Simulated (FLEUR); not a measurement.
# TbSe: which magnetic order is lowest

Aim: find out whether TbSe carries moments, and which collinear order costs least.

Main program and level: FLEUR MaX-R8.1; PBE with U = 6 eV on Tb f; all-electron FLAPW, Dirac cores, scalar-relativistic bands.

## Step 1: Starting point

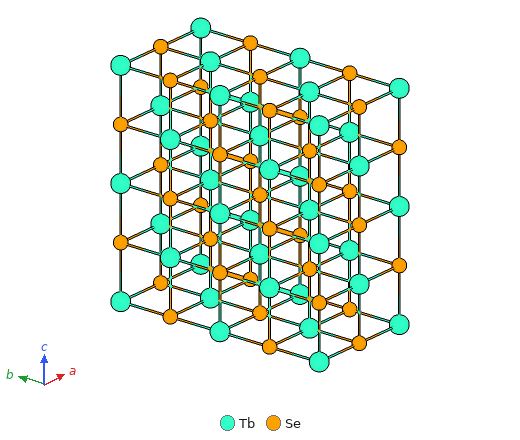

Start, viewed from a free direction; terbium teal, selenium orange. 1×2×2 cells are drawn. This picture shows the conventional cell, with its axes. Some periodic images of atoms are drawn too.

## Step 2: Start 1: ferro +

The parallel start comes first: it shows whether parallel moments hold. The U counters the self-interaction that shrinks the moments of a localised shell.

The file n_mmp_mat seeds the f occupations with whole cubic orbitals by Hund's first rule, so that the U acts from the first pass. inpgen writes inp.xml from crystal.txt; cutoffs, mixing, functional, smearing and local orbitals are then set in the file. The k list default-1 (kpts.xml, not shown) is a Γ-centred 6×6×6 mesh; where the ranks do not divide the number of points, some are split in two of half the weight.

File inp.xml:

```
<?xml version="1.0" encoding="UTF-8" standalone="no"?>
<fleurInput fleurInputVersion="0.39">
   <comment>
      TbSe
   </comment>
   <calculationSetup>
      <cutoffs Kmax="3.6" Gmax="10.8" GmaxXC="10.8" numbands="0"/>
      <scfLoop itmax="130" minDistance="0.0001" maxIterBroyd="15" imix="Anderson" alpha="0.05" precondParam="0.0" spinf="2.0" sdNocoIR="T"/>
      <coreElectrons ctail="T" frcor="F" kcrel="0" coretail_lmax="0"/>
      <xcFunctional name="pbe" relativisticCorrections="F"/>
      <magnetism jspins="2"/>
      <soc l_soc="F" theta="0.0" phi="0.0" spav="F"/>
      <expertModes spex="0" secvar="F"/>
      <geometryOptimization l_f="F" forcealpha="1.0" forcemix="BFGS" epsdisp="0.00001" epsforce="0.00001"/>
      <ldaU l_linMix="F" mixParam="0.05" spinf="1.0"/>
   </calculationSetup>
   <cell>
      <bzIntegration valenceElectrons="35.0" mode="hist" fermiSmearingEnergy="0.00183747">
         <kPointListSelection listName="default-1"/>
         <xi:include xmlns:xi="http://www.w3.org/2001/XInclude" href="kpts.xml"> </xi:include>
      </bzIntegration>
      <xi:include xmlns:xi="http://www.w3.org/2001/XInclude" href="sym.xml"> </xi:include>
      <bulkLattice scale="1.0">
         <bravaisMatrix>
            <row-1>    0.0000000000000000     5.4244588406642995     5.4244588406642995</row-1>
            <row-2>    5.4244588406642995     0.0000000000000000     5.4244588406642995</row-2>
            <row-3>    5.4244588406642995     5.4244588406642995     0.0000000000000000</row-3>
         </bravaisMatrix>
      </bulkLattice>
   </cell>
   <atomSpecies>
      <species name="Terbium (T6.001" element="Tb" atomicNumber="65">
         <mtSphere radius="2.64" gridPoints="873" logIncrement="0.015"/>
         <atomicCutoffs lmax="10" lnonsphr="8"/>
         <electronConfig flipSpins="F">
            <coreConfig>(1s1/2) (2s1/2) (2p1/2) (2p3/2) (3s1/2) (3p1/2) (3p3/2) (4s1/2) (3d3/2) (3d5/2) (4p1/2) (4p3/2) (4d3/2) (4d5/2)</coreConfig>
            <valenceConfig>(5s1/2) (5p1/2) (5p3/2) (6s1/2) (4f5/2) (4f7/2)</valenceConfig>
            <stateOccupation state="(4f5/2)" spinUp="3.0" spinDown="0.8571428571429"/>
            <stateOccupation state="(4f7/2)" spinUp="4.0" spinDown="1.1428571428571"/>
         </electronConfig>
         <energyParameters s="6" p="6" d="5" f="4"/>
         <ldaU l="3" U="6.0" J="0.0" l_amf="F"/>
         <lo type="SCLO" l="0" n="5" eDeriv="0"/>
         <lo type="SCLO" l="1" n="5" eDeriv="0"/>
      </species>
      <species name="Selenium (Se)" element="Se" atomicNumber="34">
         <mtSphere radius="2.64" gridPoints="873" logIncrement="0.014"/>
         <atomicCutoffs lmax="10" lnonsphr="8"/>
         <electronConfig flipSpins="F">
            <coreConfig>(1s1/2) (2s1/2) (2p1/2) (2p3/2) (3s1/2) (3p1/2) (3p3/2)</coreConfig>
            <valenceConfig>(4s1/2) (3d3/2) (3d5/2) (4p1/2) (4p3/2)</valenceConfig>
            <stateOccupation state="(4p1/2)" spinUp="0.666667" spinDown="0.666667"/>
            <stateOccupation state="(4p3/2)" spinUp="1.333333" spinDown="1.333333"/>
         </electronConfig>
         <energyParameters s="4" p="4" d="3" f="4"/>
      </species>
   </atomSpecies>
   <atomGroups>
      <atomGroup species="Terbium (T6.001">
         <relPos label="                   1">.0000000000 .0000000000 .0000000000</relPos>
         <force calculate="T" relaxXYZ="TTT"/>
      </atomGroup>
      <atomGroup species="Selenium (Se)">
         <relPos label="                   2">1.000/2.000 1.000/2.000 1.000/2.000</relPos>
         <force calculate="T" relaxXYZ="TTT"/>
      </atomGroup>
   </atomGroups>
   <output dos="F" band="F" slice="F">
      <bandDOS minEnergy="-.5*Htr" maxEnergy="0.5*Htr" sigma="0.015" storeEVData="T"/>
      <plotting iplot="0" polar="F">
         <plot TwoD="T" vec1="  1.0  0.0  0.0" vec2="  0.0  1.0  0.0" vec3="  0.0  0.0  1.0" zero="  0.0  0.0  0.0" file="plot"/>
      </plotting>
      <moessbauerParams electricFieldGradient="F" isomerShift="F" coreHyperfine="F" valenceHyperfine="F"/>
   </output>
</fleurInput>
```

File crystal.txt:

```
TbSe
&input film=F cartesian=F /
0.00000000000  2.87050000000  2.87050000000
2.87050000000  0.00000000000  2.87050000000
2.87050000000  2.87050000000  0.00000000000
1.8897261246
1.0 1.0 1.0

2
65 0.00000000000  0.00000000000  0.00000000000 : 6.001
34 0.50000000000  0.50000000000  0.50000000000

&kpt div1=6 div2=6 div3=6 gamma=T /
```

Run with:

```bash
$ OMP_NUM_THREADS=1 inpgen -f crystal.txt > inpgen.log  # inp.xml is then edited as shown
$ OMP_NUM_THREADS=1 mpirun -n 4 fleur_MPI > fleur.log
```

What it wrote:

```text
Welcome to FLEUR        (www.flapw.de)
      MaX-Release 8.1          (www.max-centre.eu)

 ========== k-point set info ==========
 Selected k-point list: default-1
 k-point list type: mesh
 6 x 6 x 6
 Number of k points: 16

 ------------Calculation Setup---------------------------
 Number of MPI-tasks      :            4
 Number of PE/node        :            4
 Number of OMP-threads    :            1
 k-points in parallel     :            4
 pe's per k-point         :            1
 No of k-point loops      :            4
 Eigenvalue solver        :       lapack
 Number of basis functions:          274
 Approximate size of matrices (H+S) per k-point:         0.001 GB
 --------------------------------------------------------
 Iteration:     1   Distance:      34.29105925 me/bohr^3
 Iteration:     2   Distance:      33.00915774 me/bohr^3
 Iteration:     3   Distance:      30.07454888 me/bohr^3
 Iteration:     4   Distance:      29.90855370 me/bohr^3
 Iteration:     5   Distance:      17.82438078 me/bohr^3
 Iteration:     6   Distance:       2.86393051 me/bohr^3
 Iteration:     7   Distance:       2.76380971 me/bohr^3
 Iteration:     8   Distance:       1.11848738 me/bohr^3
 Iteration:     9   Distance:       0.94515008 me/bohr^3
 Iteration:    10   Distance:       0.83629671 me/bohr^3
 Iteration:    11   Distance:       0.58411413 me/bohr^3
 Iteration:    12   Distance:       0.55664066 me/bohr^3
 Iteration:    13   Distance:       0.38198606 me/bohr^3
 Iteration:    14   Distance:       0.35614612 me/bohr^3
 Iteration:    15   Distance:       0.19103194 me/bohr^3
 Iteration:    16   Distance:       0.18214947 me/bohr^3
 Iteration:    17   Distance:       0.11802021 me/bohr^3
 Iteration:    18   Distance:       0.03128800 me/bohr^3
 Iteration:    19   Distance:       0.02488192 me/bohr^3
 Iteration:    20   Distance:       0.00548811 me/bohr^3
 Iteration:    21   Distance:       0.01173599 me/bohr^3
 Iteration:    22   Distance:       0.00052322 me/bohr^3
 Iteration:    23   Distance:       0.00011141 me/bohr^3
 Iteration:    24   Distance:       0.00008736 me/bohr^3

 ********************************************************************
 Run finished successfully
 Stop message:
   all done
 ********************************************************************

--- out.xml (last complete iteration) ---
<iteration numberForCurrentRun="   24" overallNumber="   24">
         [... left out ...]
         <bandgap value="0.0266418188" units="eV"/>
         <sumValenceSingleParticleEnergies value="-17.8017894818" units="Htr"/>
         <FermiEnergy value="0.4117800900" units="Htr"/>
         <valenceDensity>
            <mtCharges spin="1">
               <mtCharge atomType="1" total="11.4439044" s="1.0502777" p="2.9483557" d="0.4709876" f="6.9713648"/>
               <mtCharge atomType="2" total="7.6650255" s="0.8625187" p="1.7753871" d="5.0158970" f="0.0080901"/>
            </mtCharges>
            <mtCharges spin="2">
               <mtCharge atomType="1" total="5.4102841" s="1.0427396" p="2.9278874" d="0.3718752" f="1.0648668"/>
               <mtCharge atomType="2" total="7.6945381" s="0.8634940" p="1.8078162" d="5.0143393" f="0.0066106"/>
            </mtCharges>
            <spinDependentCharge spin="1" total="20.5340801" interstitial="1.4251502" mtSpheres="19.1089299"/>
            <spinDependentCharge spin="2" total="14.4659199" interstitial="1.3610977" mtSpheres="13.1048222"/>
            <totalCharge value="35.0000000000"/>
         </valenceDensity>
         [... left out ...]
         <allElectronCharges>
            <spinDependentCharge spin="1" total="52.5340801" interstitial="1.4251650" mtSpheres="51.1089151"/>
            <spinDependentCharge spin="2" total="46.4659199" interstitial="1.3611143" mtSpheres="45.1048056"/>
            <totalCharge value="98.9999999871"/>
         </allElectronCharges>
         <magneticMomentsInMTSpheres units="muBohr">
            <globalMagMoment atomType="1" vec="0.00000   0.00000   6.03362"/>
            <localMagMoment atomType="1" vec="0.00000   0.00000   6.03362"/>
            <globalMagMoment atomType="2" vec="0.00000   0.00000  -0.02951"/>
            <localMagMoment atomType="2" vec="0.00000   0.00000  -0.02951"/>
         </magneticMomentsInMTSpheres>
         <moessbauerParams unitsHFF="kG" unitsIS="e/bohr^3" unitsEFG="Htr/bohr^2">
         </moessbauerParams>
         <totalEnergy value="   -14149.4239947542" units="Htr">
            <sumOfEigenvalues value="    -8608.1427762078">
               <coreElectrons value="-8590.3409867260"/>
               <valenceElectrons value="-17.8017894818"/>
            </sumOfEigenvalues>
            <densityCoulombPotentialIntegral value="-23462.8154983935"/>
            <densityEffectivePotentialIntegral value="-23914.0635477166"/>
            <chargeDenXCDenIntegral value="-345.5813016366"/>
            <FockExchangeEnergyValence value="0.0000000000"/>
            <FockExchangeEnergyCore value="0.0000000000"/>
            <atomTypeDependentContributions atomType="1">
               <electronNucleiInteractionDifferentMTs value="14402.3118119168"/>
               <MadelungTerm value="-34.1874000227"/>
            </atomTypeDependentContributions>
            <atomTypeDependentContributions atomType="2">
               <electronNucleiInteractionDifferentMTs value="2932.9358916119"/>
               <MadelungTerm value="-9.7940208001"/>
            </atomTypeDependentContributions>
            <dftUCorrection value="-0.8734089218"/>
            <tkbTimesEntropy value="0.0001925352"/>
            <freeEnergy value="-14149.4241872894"/>
            <extrapolationTo0K value="-14149.4240910218"/>
         </totalEnergy>
         <ldaUDensityMatrix>
            <densityMatrixFor spin="1" atomType="1" uIndex="1" l="3" U="6.00000000" J="0.00000000">
               (+0.99670,+0.00000) (+0.00000,+0.00000) (+0.00000,+0.00000) (+0.00000,+0.00000) (+0.00136,+0.00000) (+0.00000,+0.00000) (+0.00000,+0.00000)
               (+0.00000,+0.00000) (+0.99410,+0.00000) (+0.00000,+0.00000) (+0.00000,+0.00000) (+0.00000,+0.00000) (+0.00084,+0.00000) (+0.00000,+0.00000)
               (+0.00000,+0.00000) (+0.00000,+0.00000) (+0.99600,+0.00000) (+0.00000,+0.00000) (+0.00000,+0.00000) (+0.00000,+0.00000) (+0.00136,+0.00000)
               (+0.00000,+0.00000) (+0.00000,+0.00000) (+0.00000,+0.00000) (+0.99776,+0.00000) (+0.00000,+0.00000) (+0.00000,+0.00000) (+0.00000,+0.00000)
               (+0.00136,+0.00000) (+0.00000,+0.00000) (+0.00000,+0.00000) (+0.00000,+0.00000) (+0.99600,+0.00000) (+0.00000,+0.00000) (+0.00000,+0.00000)
               (+0.00000,+0.00000) (+0.00084,+0.00000) (+0.00000,+0.00000) (+0.00000,+0.00000) (+0.00000,+0.00000) (+0.99410,+0.00000) (+0.00000,+0.00000)
               (+0.00000,+0.00000) (+0.00000,+0.00000) (+0.00136,+0.00000) (+0.00000,+0.00000) (+0.00000,+0.00000) (+0.00000,+0.00000) (+0.99670,+0.00000)
            </densityMatrixFor>
            <densityMatrixFor spin="2" atomType="1" uIndex="1" l="3" U="6.00000000" J="0.00000000">
               (+0.01455,+0.00000) (+0.00000,+0.00000) (+0.00000,+0.00000) (+0.00000,+0.00000) (+0.00737,+0.00000) (+0.00000,+0.00000) (+0.00000,+0.00000)
               (+0.00000,+0.00000) (+0.49700,+0.00000) (+0.00000,+0.00000) (+0.00000,+0.00000) (+0.00000,+0.00000) (-0.49196,+0.00000) (+0.00000,+0.00000)
               (+0.00000,+0.00000) (+0.00000,+0.00000) (+0.01075,+0.00000) (+0.00000,+0.00000) (+0.00000,+0.00000) (+0.00000,+0.00000) (+0.00737,+0.00000)
               (+0.00000,+0.00000) (+0.00000,+0.00000) (+0.00000,+0.00000) (+0.02026,+0.00000) (+0.00000,+0.00000) (+0.00000,+0.00000) (+0.00000,+0.00000)
               (+0.00737,+0.00000) (+0.00000,+0.00000) (+0.00000,+0.00000) (+0.00000,+0.00000) (+0.01075,+0.00000) (+0.00000,+0.00000) (+0.00000,+0.00000)
               (+0.00000,+0.00000) (-0.49196,+0.00000) (+0.00000,+0.00000) (+0.00000,+0.00000) (+0.00000,+0.00000) (+0.49700,+0.00000) (+0.00000,+0.00000)
               (+0.00000,+0.00000) (+0.00000,+0.00000) (+0.00737,+0.00000) (+0.00000,+0.00000) (+0.00000,+0.00000) (+0.00000,+0.00000) (+0.01455,+0.00000)
            </densityMatrixFor>
         </ldaUDensityMatrix>
         <ldaUDensityMatrixConvergence>
            <distance spin="1" distance="0.000000"/>
            <distance spin="2" distance="0.000005"/>
         </ldaUDensityMatrixConvergence>
         <densityConvergence units="me/bohr^3">
            <chargeDensity spin="1" distance="0.0000175324"/>
            <chargeDensity spin="2" distance="0.0000819739"/>
            <overallChargeDensity distance="0.0000801427"/>
            <spinDensity distance="0.0000873576"/>
         </densityConvergence>
      </iteration>
```

Wall time 17 s (4 MPI ranks of Arm Neoverse V1, shared host); peak memory 0.24 GiB; 66 s of CPU time.

Spin moment in the muffin-tin sphere by atom:

| atom | spin moment in the muffin-tin sphere (μB) |
| --- | --- |
| Tb1 | 6.03 |
| Se2 | -0.03 |

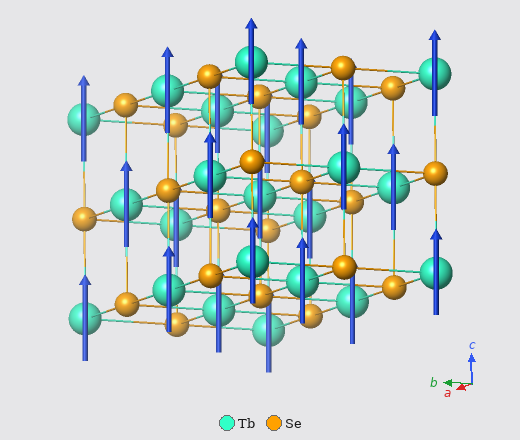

Spin moment in the muffin-tin sphere as arrows, the longest 6.03 μB. Up and down stand for the sign. Arrows give size and sign along the axis of quantisation, drawn up and down the page. 2×1×1 conventional cells are drawn. Some periodic images of atoms are drawn too.

This step gave:

```
free energy                                                       : -385025.4467 eV
program's band gap on this mesh (in a metal only a level spacing) : 0.02664 eV
magnetization                                                     : 6.068 μB
final state                                                       : ferromagnetic
```

After 24 cycles the largest moment stands at 6.03 μB.

(Continued in part 2 of 3.)

[Logs and program files are shortened in this print: banners, set-up blocks, solver, clock and traceback lines can be left out without a mark of their own.]

[Logs are printed without paths, hosts, clocks, repeated set-up lines and the standing remarks that a program may print on its own settings, such as how far it seeks lower states.]

[Hosts, paths, dates, database ids (printed as entryN), source tags and the programs' standing remarks are cut or masked in the printed files.]

[Where a cell is said to come from a database of computed structures, the database is the Materials Project.]
